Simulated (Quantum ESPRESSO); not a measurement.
**Li2O (Fm-3m): from Born charge to LO-TO splitting**

How high does the longitudinal optical mode of Li2O (Fm-3m) lie, given the transverse one, the Born charge and ε∞?

Program: Quantum ESPRESSO 7.5. Level of theory: DFT LDA, scalar-relativistic, plane waves, PseudoDojo norm-conserving pseudopotentials. Results are calculated unless marked as measured.

**1. The relaxed structure**

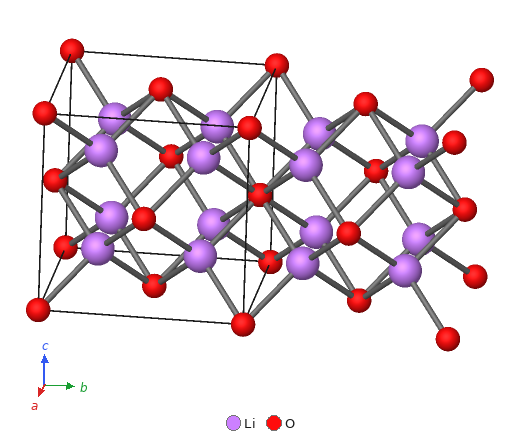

The cell as given, slightly off an axis (lithium purple, oxygen red). 1×2×1 cells are drawn. This picture shows the conventional cell, with its axes. Some periodic images of atoms are drawn too.

As a file:

```cif
data_structure
_symmetry_space_group_name_H-M 'Fm-3m'
_symmetry_Int_Tables_number 225
_cell_length_a 4.4911
_cell_length_b 4.4911
_cell_length_c 4.4911
_cell_angle_alpha 90.000
_cell_angle_beta 90.000
_cell_angle_gamma 90.000
_cell_volume 90.59
loop_
_atom_site_label
_atom_site_type_symbol
_atom_site_symmetry_multiplicity
_atom_site_Wyckoff_symbol
_atom_site_fract_x
_atom_site_fract_y
_atom_site_fract_z
_atom_site_occupancy
Li1 Li 8 c 0.75000 0.25000 0.75000 1
O1 O 4 a 0.00000 0.00000 0.00000 1
```

This is the cell after its relaxation at this level of theory, not the database cell from which that began.

**2. What the response run gave**

A linear-response run on the relaxed cell, with the response to an electric field; only its zone-centre results are used. Cutoff 84 Ry, k mesh 8×8×8.

What it wrote:

```text
[banners, grids, parts of the stress and lines that vanish by symmetry left out]
Program PHONON v.7.5
     Reading xml data from directory:

[...]
Exchange-correlation= PW
                           (   1   4   0   0   0   0   0)
[...]
(   8 q-points):
[...]
kinetic-energy cut-off    =      84.0000  Ry
     charge density cut-off    =     336.0000  Ry
     convergence threshold     =      1.0E-18
[...]
Exchange-correlation= PW
                           (   1   4   0   0   0   0   0)
[...]
q = (   0.0000000   0.0000000   0.0000000 )
     49 Sym.Ops. (with q -> -q+G )
     G cutoff =  613.0302  (  16049 G-vectors)     FFT grid: ( 36, 36, 36)
     number of k points=    29
[...]
Mode symmetry, O_h (m-3m)  point group:
[...]
Dielectric constant
[...]
End of electric fields calculation
          Dielectric constant in cartesian axis
          (       2.896850575       0.000000000       0.000000000 )
          (       0.000000000       2.896850575      -0.000000000 )
          (      -0.000000000      -0.000000000       2.896850575 )
          Effective charges (d Force / dE) in cartesian axis without acoustic sum rule applied (asr)
           atom    1  Li    Mean Z*:        0.88901
      Ex  (        0.88901       -0.00000       -0.00000 )
      Ey  (       -0.00000        0.88901        0.00000 )
      Ez  (       -0.00000        0.00000        0.88901 )
           atom    2  Li    Mean Z*:        0.88901
      Ex  (        0.88901        0.00000        0.00000 )
      Ey  (        0.00000        0.88901        0.00000 )
      Ez  (        0.00000       -0.00000        0.88901 )
           atom    3  O     Mean Z*:       -1.77766
      Ex  (       -1.77766       -0.00000        0.00000 )
      Ey  (        0.00000       -1.77766       -0.00000 )
      Ez  (        0.00000       -0.00000       -1.77766 )
          Effective charges Sum: Mean:        0.00035
[...]
Effective charges (d Force / dE) in cartesian axis with asr applied:
           atom    1  Li    Mean Z*:        0.88889
[...]
atom    2  Li    Mean Z*:        0.88889
[...]
atom    3  O     Mean Z*:       -1.77778
[...]
Representation #   1 modes #   1   2   3
[...]
End of self-consistent calculation
     Convergence has been achieved
     Representation #   2 modes #   4   5   6
[...]
End of self-consistent calculation
     Convergence has been achieved
     Representation #   3 modes #   7   8   9
[...]
End of self-consistent calculation
     Convergence has been achieved
[...]
freq (   9-   9) =        702.2  [cm-1]   --> A'
[...]
Mode symmetry, C_2v (mm2)  point group:
[...]
q = (    0.500000000   0.000000000   0.500000000 )
[...]
Mode symmetry, C_2v (mm2)  point group:
     freq (   1-   1) =        252.3  [cm-1]   --> B_2  D_4  S_4
     freq (   2-   2) =        301.8  [cm-1]   --> B_1  D_3  S_3
     freq (   3-   3) =        401.0  [cm-1]   --> A_1  D_1  S_1
     freq (   4-   4) =        443.0  [cm-1]   --> B_2  D_4  S_4
     freq (   5-   5) =        450.1  [cm-1]   --> A_2  D_2  S_2
     freq (   6-   6) =        481.9  [cm-1]   --> B_2  D_4  S_4
     freq (   7-   7) =        531.4  [cm-1]   --> B_1  D_3  S_3
     freq (   8-   8) =        621.3  [cm-1]   --> A_1  D_1  S_1
     freq (   9-   9) =        671.2  [cm-1]   --> A_1  D_1  S_1
[...]
Mode symmetry, D_4h(4/mmm) point group:
[...]
Convergence has been achieved
[...]
q = (    0.000000000  -1.000000000   0.000000000 )
[...]
freq (    8) =      18.581008 [THz] =     619.795714 [cm-1]
     freq (    9) =      22.687665 [THz] =     756.779034 [cm-1]
[...]
Mode symmetry, D_4h(4/mmm) point group:
     freq (   1-   1) =        263.9  [cm-1]   --> B_1u X_2' M_2'
     freq (   2-   3) =        307.6  [cm-1]   --> E_g  X_5  M_5
     freq (   4-   5) =        386.3  [cm-1]   --> E_u  X_5' M_5'
     freq (   6-   6) =        488.7  [cm-1]   --> A_2u X_4' M_4'
     freq (   7-   8) =        619.8  [cm-1]   --> E_u  X_5' M_5'
     freq (   9-   9) =        756.8  [cm-1]   --> A_1g X_1  M_1
[...]
Mode symmetry, D_2d (-42m) point group:
[...]
Convergence has been achieved
[...]
Convergence has been achieved
[...]
Convergence has been achieved
     Representation #   4 mode #   4
[...]
Convergence has been achieved
     Representation #   5 mode #   5
[...]
Convergence has been achieved
     Representation #   6 modes #   6   7
[...]
End of self-consistent calculation
     Convergence has been achieved
     Representation #   7 modes #   8   9
[...]
End of self-consistent calculation
     Convergence has been achieved
[...]
q = (   -0.500000000  -1.000000000   0.000000000 )
[...]
freq (    1) =       8.449726 [THz] =     281.852514 [cm-1]
     freq (    2) =       8.728510 [THz] =     291.151765 [cm-1]
     freq (    3) =      11.860119 [THz] =     395.611000 [cm-1]
     freq (    4) =      13.282382 [THz] =     443.052565 [cm-1]
[...]
freq (    8) =      20.137627 [THz] =     671.718918 [cm-1]
     freq (    9) =      20.654550 [THz] =     688.961612 [cm-1]
[...]
Mode symmetry, D_2d (-42m) point group:
     freq (   1-   1) =        281.9  [cm-1]   --> B_1  X_2  W_1'
     freq (   2-   2) =        291.2  [cm-1]   --> A_2  X_4  W_2'
     freq (   3-   3) =        395.6  [cm-1]   --> B_2  X_3  W_2
     freq (   4-   5) =        443.1  [cm-1]   --> E    X_5  W_3
     freq (   6-   7) =        490.7  [cm-1]   --> E    X_5  W_3
     freq (   8-   8) =        671.7  [cm-1]   --> B_2  X_3  W_2
     freq (   9-   9) =        689.0  [cm-1]   --> A_1  X_1  W_1

   JOB DONE.
```

```tsv
quantity	value
cell volume Ω (Å³)	22.646
mass of Li (u)	6.940
mass of O (u)	15.999
Born charge of Li, raw (e)	0.889
Born charge of O, raw (e)	-1.778
ε∞	2.897
ω(TO) after the sum rule (cm⁻¹)	481.0
```

**3. The calculation**

The charges must sum to zero over the cell; taking off their mean, 0.000 e, leaves Z* = -1.778 e on O. In the polar mode O moves against the two Li, so the reduced mass is μ = 16.00 × 13.88 / 29.88 = 7.432 u.

A longitudinal wave builds up a field that adds to the restoring force: ω(LO)² = ω(TO)² + 4π Z*² / (μ Ω ε∞), in Hartree atomic units. With μ = 13548 electron masses and Ω = 152.82 bohr³ the second term is 6.6217e-06 Ha², or 318964 cm⁻² (1 Ha = 219474.6 cm⁻¹).

So ω(LO) = √(231399 + 318964) = 741.9 cm⁻¹, and by the Lyddane-Sachs-Teller relation ε₀ = ε∞ (ω(LO)/ω(TO))² = 6.89.

**4. Check against the program**

The analysis program adds the same non-analytic term to the full matrix, here for q along (1 0 0).

What it wrote:

```text
[banners, grids, parts of the stress and lines that vanish by symmetry left out]
[banner, memory and clock lines left out]
Program DYNMAT v.7.5

     Reading Dynamical Matrix from file x.dyn1
     ...Force constants read
     ...epsilon and Z* read

     Polarizability (A^3 units)
     multiply by 0.612639 for Clausius-Mossotti correction
         3.418379    0.000000   -0.000000
         0.000000    3.418379   -0.000000
         0.000000   -0.000000    3.418379

     IR activities are in (D/A)^2/amu units

# mode   [cm-1]    [THz]      IR
    1     -0.00   -0.0000    0.0000
    2     -0.00   -0.0000    0.0000
[...]
8    562.80   16.8723    0.0000
    9    741.86   22.2404    9.8109

[end of the log left out, with the tail of the file of modes that dynmat.x writes under the same name]
```

ε₀ comes from the program's run without a direction of q.

```tsv
quantity	by hand	program
ω(LO) (cm⁻¹)	741.9	741.9
ε₀	6.89	6.89
```

**5. What came out**

| Quantity | Value |
| --- | --- |
| TO mode | 481.0 cm⁻¹ |
| LO mode | 741.9 cm⁻¹ |
| static dielectric constant | 6.890 |

**Reading.** The LO mode of Li2O (Fm-3m) lies at 742 cm⁻¹, 261 cm⁻¹ above the TO mode; the formula meets the program within 0.1 cm⁻¹, as it must for a cubic crystal with one polar mode. ω(LO)² − ω(TO)² goes with Z*²/ε∞: an error of 5 % in ε∞ would move the LO mode by 10.3 cm⁻¹, and semilocal functionals tend to overestimate ε∞. These are harmonic values at zero temperature, at the volume of this functional, for the structure held cubic; stability elsewhere in the zone is no part of this calculation.

Measured cost of this study's runs, whether or not they are used above (LDA, Li2O, 3 atoms, k-mesh 8×8×8, cutoff 84 Ry), on shared hosts:

| program | run | q-mesh | hardware | runs | wall time |
| --- | --- | --- | --- | --- | --- |
| Quantum ESPRESSO's pw.x | SCF | – | 4 MPI ranks of Arm Neoverse V1 | 1 | 3.5 s |
| Quantum ESPRESSO's ph.x | phonons by linear response | 4×4×4 | 4 MPI ranks of Arm Neoverse V1 | 1 | 22 min |
| Quantum ESPRESSO's dynmat.x | zone-centre modes, IR and Raman | – | 1 thread of Arm Neoverse V1 | 2 | 0.45 s each |

Each time is that of one step. Some steps read the files of earlier runs, which need not all be listed here.

[Host names and launcher messages were left out of these logs when they were recorded.]

[Logs are printed without paths, hosts, clocks, repeated set-up lines and the standing remarks that a program may print on its own settings, such as how far it seeks lower states.]

[Hosts, paths, dates, database ids (printed as entryN), source tags and the programs' standing remarks are cut or masked in the printed files.]
